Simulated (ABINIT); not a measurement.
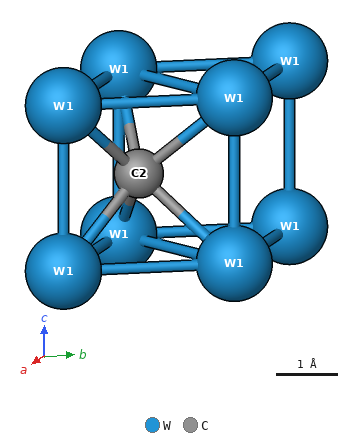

**Figure 1.** The input geometry (ball-and-stick view of the cell of the calculation, seen slightly off an axis; atoms are numbered from 1 in the order of the input). An atom can appear more than once, as a periodic image. Near neighbours in the periodic cell (some may lie outside the picture): W has 6 C at 2.18 Å and 8 W at 2.81 to 2.88 Å; C has 6 W at 2.18 Å.

WC: elastic calculation (part 1 of 3)

- system: WC (2 atoms in the cell)
- method: Kohn-Sham DFT of a periodic cell, LDA, PseudoDojo NC SR LDA v0.4.1 standard, no spin polarisation (ABINIT 10.8.3)

The structure derives from an entry of the Crystallography Open Database.

**Input file**
```
# Datasets
ndtset 2

# Pseudopotentials
pp_dirpath "./"
pseudos "W.upf, C.upf"

# Structure
acell 2.88321151 2.8832115106 2.80915029 Angstrom
rprim
     1.0000000000     0.0000000000     0.0000000000
    -0.5000000016     0.8660254028     0.0000000000
     0.0000000000     0.0000000000     1.0000000000
ntypat 2
znucl 74 6
natom 2
typat 1 2
chkprim 0
chksymtnons 0
tolsym 1.0e-6
xred
            0.0            0.0            0.0
            2/3            1/3            1/2

# Plane-wave basis
ecut 1115.666836 eV
ecutsm 0.5

# k points
ngkpt 8 8 8
nshiftk 1
shiftk 0.0 0.0 0.5

# Exchange and correlation
ixc 7

# Bands and occupations
nband 17
occopt 3
tsmear 0.05 eV

# SCF cycle
nstep 80

# Output
prteig 0
prtebands 0
prtwf 0
prtden 0
prtpot 0

# Dataset 1: ground state
kptopt1 1
tolvrs1 1.0e-15
prtwf1 1
tolwfr1 1.0e-14
nbdbuf1 4
nline1 6

# Dataset 2: response at q = 0 to atomic displacements, strain
rfphon2 1
rfstrs2 3
rfatpol2 1 2
rfdir2 1 1 1
getwfk2 1
kptopt2 2
nqpt2 1
qpt2 0.0 0.0 0.0
tolvrs2 1.0e-9
```

**File mrgddb.in**
```
merged_DDB
WC
2
runo_DS1_DDB
runo_DS2_DDB
```

**File anaddb.abi**
```
ddb_filepath "merged_DDB"
output_file "anaddb.abo"
outdata_prefix "ana"
asr 1
chneut 0
dipdip 0
dieflag 0
enunit 0
elaflag 5
instrflag 1
eivec 1
nph1l 1
qph1l 0.0 0.0 0.0 1.0
```

Run as:
```bash
mpirun --bind-to none -np 4 abinit run.abi > log 2>&1
mrgddb < mrgddb.in > mrgddb.log 2>&1
anaddb anaddb.abi > anaddb.log 2>&1
```

**Log**
```
.Version 10.8.3 of ABINIT
 DATASET    1 : space group P-6 m 2 (#187); Bravais hP (primitive hexag.)
================================================================================
 Values of the parameters that define the memory need for DATASET  1.
     intxc =       0    ionmov =       0      iscf =       7    lmnmax =       8
     lnmax =       8     mgfft =      32  mpssoang =       4    mqgrid =    3001
     natom =       2  nloc_mem =       1    nspden =       1   nspinor =       1
    nsppol =       1      nsym =      12    n1xccc =    2501    ntypat =       2
    occopt =       3   xclevel =       1
       mpw =        1736          nfft =       32768          nkpt =          40
================================================================================
================================================================================

 DATASET    2 : space group P-6 m 2 (#187); Bravais hP (primitive hexag.)
================================================================================
 Values of the parameters that define the memory need for DATASET  2 (RF).
     intxc =       0      iscf =       7    lmnmax =       8     lnmax =       8
     mgfft =      32  mpssoang =       4    mqgrid =    3001     natom =       2
  nloc_mem =       1    nspden =       1   nspinor =       1    nsppol =       1
      nsym =      12    n1xccc =    2501    ntypat =       2    occopt =       3
   xclevel =       1
      nfft =       32768          nkpt =         256
================================================================================
================================================================================

--------------------------------------------------------------------------------
------------- Echo of variables that govern the present computation ------------
--------------------------------------------------------------------------------
 -outvars: echo values of preprocessed input variables --------
            acell      5.4484801170E+00  5.4484801181E+00  5.3085246946E+00 Bohr
              amu      1.83850000E+02  1.20110000E+01
          chkprim           0
      chksymtnons           0
             ecut      4.10000000E+01 Hartree
           ecutsm      5.00000000E-01 Hartree
           getwfk1          0
           getwfk2          1
              ixc           7
           jdtset        1    2
                       outvar_i_n : Printing only first  50 k-points.
           kptopt1          1
           kptopt2          2
         kptrlatt        8    0    0      0    8    0      0    0    8
          kptrlen      4.24681976E+01
            natom           2
            nband1         17
            nband2         17
           nbdbuf1          4
           nbdbuf2          2
           ndtset           2
            ngfft          32      32      32
             nkpt1         40
             nkpt2        256
            nline1          6
            nline2          4
             nqpt1          0
             nqpt2          1
            nstep          80
             nsym          12
           ntypat           2
                       prtocc : prtvol=0, do not print more k-points.
           occopt           3
        optdriver1          0
        optdriver2          1
           prtden           0
        prtebands           0
           prteig           0
            prtwf1          1
            prtwf2          0
           rfphon1          0
           rfphon2          1
           rfstrs1          0
           rfstrs2          3
            rprim      1.0000000000E+00  0.0000000000E+00  0.0000000000E+00
                      -5.0000000160E-01  8.6602540280E-01  0.0000000000E+00
                       0.0000000000E+00  0.0000000000E+00  1.0000000000E+00
           shiftk      0.00000000E+00  0.00000000E+00  5.00000000E-01
          spgroup         187
           tolsym      1.00000000E-06
           tolvrs1     1.00000000E-15
           tolvrs2     1.00000000E-09
           tolwfr1     1.00000000E-14
           tolwfr2     0.00000000E+00
           tsmear      1.83746611E-03 Hartree
            typat      1  2
                       outvars : Printing only first  50 k-points.
           xangst      0.0000000000E+00  0.0000000000E+00  0.0000000000E+00
                       1.4416057534E+00  8.3231146994E-01  1.4045751450E+00
            xcart      0.0000000000E+00  0.0000000000E+00  0.0000000000E+00
                       2.7242400554E+00  1.5728407296E+00  2.6542623473E+00
             xred      0.0000000000E+00  0.0000000000E+00  0.0000000000E+00
                       6.6666666667E-01  3.3333333333E-01  5.0000000000E-01
            znucl       74.00000    6.00000

================================================================================

 chkinp: Checking input parameters for consistency, jdtset=   1.

 chkinp: Checking input parameters for consistency, jdtset=   2.

================================================================================
== DATASET  1 ==================================================================

--- !DatasetInfo
iteration_state: {dtset: 1, }
dimensions: {natom: 2, nkpt: 40, mband: 17, nsppol: 1, nspinor: 1, nspden: 1, mpw: 1736, }
cutoff_energies: {ecut:  41.0, pawecutdg:  -1.0, }
electrons: {nelect:   1.80000000E+01, charge:   0.00000000E+00, occopt:   3.00000000E+00, tsmear:   1.83746611E-03, }
meta: {optdriver: 0, ionmov: 0, optcell: 0, iscf: 7, paral_kgb: 0, }
...

 Exchange-correlation functional for the present dataset will be:
  LDA: Perdew-Wang 92 LSD fit to Ceperley-Alder data - ixc=7
  J.P.Perdew and Y.Wang, PRB 45, 13244 (1992)

 Real(R)+Recip(G) space primitive vectors, cartesian coordinates (Bohr,Bohr^-1):
 R(1)=  5.4484801  0.0000000  0.0000000  G(1)=  0.1835374  0.1059654  0.0000000
 R(2)= -2.7242401  4.7185222  0.0000000  G(2)=  0.0000000  0.2119308  0.0000000
 R(3)=  0.0000000  0.0000000  5.3085247  G(3)=  0.0000000  0.0000000  0.1883763
 Unit cell volume ucvol=  1.3647566E+02 bohr^3
 Angles (23,13,12)=  9.00000000E+01  9.00000000E+01  1.20000000E+02 degrees

 getcut: wavevector=  0.0000  0.0000  0.0000  ngfft=  32  32  32
         ecut(hartree)=     41.000   => boxcut(ratio)=   2.03759

--- Pseudopotential description ------------------------------------------------
- pspini: atom type   1  psp file is ./W.upf
  74.00000  14.00000  180309                  znucl, zion, pspdat
12 -1012 3 -1 1380                            pspcod,pspxc,lmax,lloc,mmax
     nproj     2     2     2     2

- pspini: atom type   2  psp file is ./C.upf
   6.00000   4.00000  180309                  znucl, zion, pspdat
12 -1012 1 -1 1234                            pspcod,pspxc,lmax,lloc,mmax
     nproj     2     2     0     0

   2.81287878E+02                                ecore*ucvol(ha*bohr**3)
--------------------------------------------------------------------------------

================================================================================

--- !BeginCycle
iteration_state: {dtset: 1, }
solver: {iscf: 7, nstep: 80, nline: 6, wfoptalg: 0, }
tolerances: {tolwfr: 1.00E-14, tolvrs: 1.00E-15, }
...

     iter   Etot(hartree)      deltaE(h)  residm     vres2
 ETOT  1  -81.814341061844    -8.181E+01 5.952E-02 6.059E+02
 ETOT  2  -81.737794097625     7.655E-02 9.868E-05 1.036E+03
 ETOT  3  -81.976814971223    -2.390E-01 4.243E-03 3.786E-01
 ETOT  4  -81.976916577070    -1.016E-04 2.471E-06 5.818E-02
 ETOT  5  -81.976921428505    -4.851E-06 9.825E-07 1.938E-02
 ETOT  6  -81.976926347857    -4.919E-06 1.058E-07 9.442E-04
 ETOT  7  -81.976926593770    -2.459E-07 1.109E-08 1.776E-05
 ETOT  8  -81.976926598270    -4.499E-09 1.795E-10 1.585E-08
 ETOT  9  -81.976926598271    -1.648E-12 1.045E-13 4.583E-09
 ETOT 10  -81.976926598272    -5.684E-13 4.957E-14 5.546E-12
 ETOT 11  -81.976926598271     6.253E-13 7.777E-15 1.936E-13
 ETOT 12  -81.976926598273    -1.322E-12 7.741E-15 1.103E-14
 ETOT 13  -81.976926598272     1.108E-12 7.721E-15 3.885E-17

 At SCF step   13  max residual=  7.72E-15 < tolwfr=  1.00E-14 AND vres2   =  3.88E-17 < tolvrs=  1.00E-15 =>converged.

 Cartesian components of stress tensor (hartree/bohr^3)
  sigma(1 1)=  7.74648020E-06  sigma(3 2)=  0.00000000E+00
  sigma(2 2)=  7.74650827E-06  sigma(3 1)=  0.00000000E+00
  sigma(3 3)= -1.20244068E-05  sigma(2 1)=  2.97313897E-11

--- !ResultsGS
iteration_state: {dtset: 1, }
comment   : Summary of ground state results
lattice_vectors:
- [  5.4484801,   0.0000000,   0.0000000, ]
- [ -2.7242401,   4.7185222,   0.0000000, ]
- [  0.0000000,   0.0000000,   5.3085247, ]
lattice_lengths: [   5.44848,    5.44848,    5.30852, ]
lattice_angles: [ 90.000,  90.000, 120.000, ] # degrees, (23, 13, 12)
lattice_volume:   1.3647566E+02
convergence: {deltae:  1.108E-12, res2:  3.885E-17, residm:  7.721E-15, diffor: null, }
etotal    :  -8.19769266E+01
entropy   :   0.00000000E+00
fermie    :   6.48837350E-01
cartesian_stress_tensor: # hartree/bohr^3
- [  7.74648020E-06,   2.97313897E-11,   0.00000000E+00, ]
- [  2.97313897E-11,   7.74650827E-06,   0.00000000E+00, ]
- [  0.00000000E+00,   0.00000000E+00,  -1.20244068E-05, ]
pressure_GPa:  -3.4016E-02
xred      :
- [  0.0000E+00,   0.0000E+00,   0.0000E+00,  W]
- [  6.6667E-01,   3.3333E-01,   5.0000E-01,  C]
cartesian_forces: # hartree/bohr
- [ -0.00000000E+00,  -0.00000000E+00,  -0.00000000E+00, ]
- [ -0.00000000E+00,  -0.00000000E+00,  -0.00000000E+00, ]
force_length_stats: {min:   0.00000000E+00, max:   0.00000000E+00, mean:   0.00000000E+00, }
...

 Integrated electronic density in atomic spheres:
 ------------------------------------------------
 Atom  Sphere_radius  Integrated_density
    1        2.00000         10.25312604
    2        2.00000          4.12608368
================================================================================

 ----iterations are completed or convergence reached----

 Mean square residual over all n,k,spin=   74.301E-17; max=  77.210E-16
 reduced coordinates (array xred) for    2 atoms
       0.000000000000      0.000000000000      0.000000000000
       0.666666666667      0.333333333333      0.500000000000
 rms dE/dt=  0.0000E+00; max dE/dt=  0.0000E+00; dE/dt below (all hartree)
    1       0.000000000000      0.000000000000      0.000000000000
    2       0.000000000000      0.000000000000      0.000000000000

 cartesian coordinates (angstrom) at end:
    1      0.00000000000000     0.00000000000000     0.00000000000000
    2      1.44160575336229     0.83231146994165     1.40457514500000

 cartesian forces (hartree/bohr) at end:
    1     -0.00000000000000    -0.00000000000000    -0.00000000000000
    2     -0.00000000000000    -0.00000000000000    -0.00000000000000
 frms,max,avg= 0.0000000E+00 0.0000000E+00   0.000E+00  0.000E+00  0.000E+00 h/b

 cartesian forces (eV/Angstrom) at end:
    1     -0.00000000000000    -0.00000000000000    -0.00000000000000
    2     -0.00000000000000    -0.00000000000000    -0.00000000000000
 frms,max,avg= 0.0000000E+00 0.0000000E+00   0.000E+00  0.000E+00  0.000E+00 e/A
 length scales=  5.448480116965  5.448480118099  5.308524694614 bohr
              =  2.883211510000  2.883211510600  2.809150290000 angstroms
 Fermi (or HOMO) energy (hartree) =   0.64884   Average Vxc (hartree)=  -0.53583
 Eigenvalues (hartree) for nkpt=  40  k points:
 kpt#   1, nband= 17, wtk=  0.00391, kpt=  0.0000  0.0000  0.0625 (reduced coord)
  -2.06585   -0.74331   -0.73775   -0.73775    0.12069    0.48527    0.52484    0.52484
   0.65388    0.75869    0.75869    0.86950    0.86950    0.89727    1.19558    1.27555
   1.27555
      occupation numbers for kpt#   1
   2.00000    2.00000    2.00000    2.00000    2.00000    2.00000    2.00000    2.00000
   0.12082    0.00000    0.00000    0.00000    0.00000    0.00000    0.00000    0.00000
   0.00000
 prteigrs : prtvol=0 or 1, do not print more k-points.

--- !EnergyTerms
iteration_state     : {dtset: 1, }
comment             : Components of total free energy in Hartree
kinetic             :  2.45402370386747E+01
hartree             :  8.58882026708627E+00
xc                  : -1.86678028350108E+01
Ewald energy        : -6.65799339685877E+01
psp_core            :  2.06108452899685E+00
local_psp           : -4.44102337710930E+01
non_local_psp       :  1.24909879100825E+01
internal            : -8.19768408298512E+01
'-kT*entropy'       : -8.57684203889887E-05
total_energy        : -8.19769265982716E+01
total_energy_eV     : -2.23070581292400E+03
band_energy         : -4.06939296107755E+00
...

 Cartesian components of stress tensor (hartree/bohr^3)
  sigma(1 1)=  7.74648020E-06  sigma(3 2)=  0.00000000E+00
  sigma(2 2)=  7.74650827E-06  sigma(3 1)=  0.00000000E+00
  sigma(3 3)= -1.20244068E-05  sigma(2 1)=  2.97313897E-11

-Cartesian components of stress tensor (GPa)         [Pressure= -3.4016E-02 GPa]
- sigma(1 1)=  2.27909316E-01  sigma(3 2)=  0.00000000E+00
- sigma(2 2)=  2.27910142E-01  sigma(3 1)=  0.00000000E+00
- sigma(3 3)= -3.53770262E-01  sigma(2 1)=  8.74727686E-07

================================================================================
== DATASET  2 ==================================================================

--- !DatasetInfo
iteration_state: {dtset: 2, }
dimensions: {natom: 2, nkpt: 256, mband: 17, nsppol: 1, nspinor: 1, nspden: 1, mpw: 1736, }
cutoff_energies: {ecut:  41.0, pawecutdg:  -1.0, }
electrons: {nelect:   1.80000000E+01, charge:   0.00000000E+00, occopt:   3.00000000E+00, tsmear:   1.83746611E-03, }
meta: {optdriver: 1, rfphon: 1, rfstrs: 3, }
...

 mkfilename : getwfk/=0, take file _WFK from output of DATASET   1.

 Exchange-correlation functional for the present dataset will be:
  LDA: Perdew-Wang 92 LSD fit to Ceperley-Alder data - ixc=7
  J.P.Perdew and Y.Wang, PRB 45, 13244 (1992)

 Real(R)+Recip(G) space primitive vectors, cartesian coordinates (Bohr,Bohr^-1):
 R(1)=  5.4484801  0.0000000  0.0000000  G(1)=  0.1835374  0.1059654  0.0000000
 R(2)= -2.7242401  4.7185222  0.0000000  G(2)=  0.0000000  0.2119308  0.0000000
 R(3)=  0.0000000  0.0000000  5.3085247  G(3)=  0.0000000  0.0000000  0.1883763
 Unit cell volume ucvol=  1.3647566E+02 bohr^3
 Angles (23,13,12)=  9.00000000E+01  9.00000000E+01  1.20000000E+02 degrees
 setup1 : take into account q-point for computing boxcut.

 getcut: wavevector=  0.0000  0.0000  0.0000  ngfft=  32  32  32
         ecut(hartree)=     41.000   => boxcut(ratio)=   2.03759
--------------------------------------------------------------------------------

 symkchk : k-point set has full space-group symmetry.

 ==>  initialize data related to q vector <==

 The list of irreducible perturbations for this q vector is:
    1)    idir= 1    ipert=   1
    2)    idir= 3    ipert=   1
    3)    idir= 1    ipert=   2
    4)    idir= 3    ipert=   2
    5)    idir= 1    ipert=   5
    6)    idir= 2    ipert=   5
    7)    idir= 3    ipert=   5
    8)    idir= 1    ipert=   6
    9)    idir= 2    ipert=   6
   10)    idir= 3    ipert=   6

================================================================================

 The perturbation idir=   2  ipert=   1 is
 symmetric of a previously calculated perturbation.
 So, its SCF calculation is not needed.

 The perturbation idir=   2  ipert=   2 is
 symmetric of a previously calculated perturbation.
 So, its SCF calculation is not needed.

--------------------------------------------------------------------------------
 Perturbation wavevector (in red.coord.)   0.000000  0.000000  0.000000
 Perturbation : displacement of atom   1   along direction   1
 Found     2 symmetries that leave the perturbation invariant.
 symkpt : the number of k-points, thanks to the symmetries,
 is reduced to   136 .

--------------------------------------------------------------------------------

--------------------------------------------------------------------------------

 dfpt_looppert : total number of electrons, from k and k+q
  fully or partially occupied states are    1.800000E+01 and    1.800000E+01.
 Initialisation of the first-order wave-functions :
  ireadwf=   0

--- !BeginCycle
iteration_state: {dtset: 2, }
solver: {iscf: 7, nstep: 80, nline: 4, wfoptalg: 0, }
tolerances: {tolvrs: 1.00E-09, }
...
```
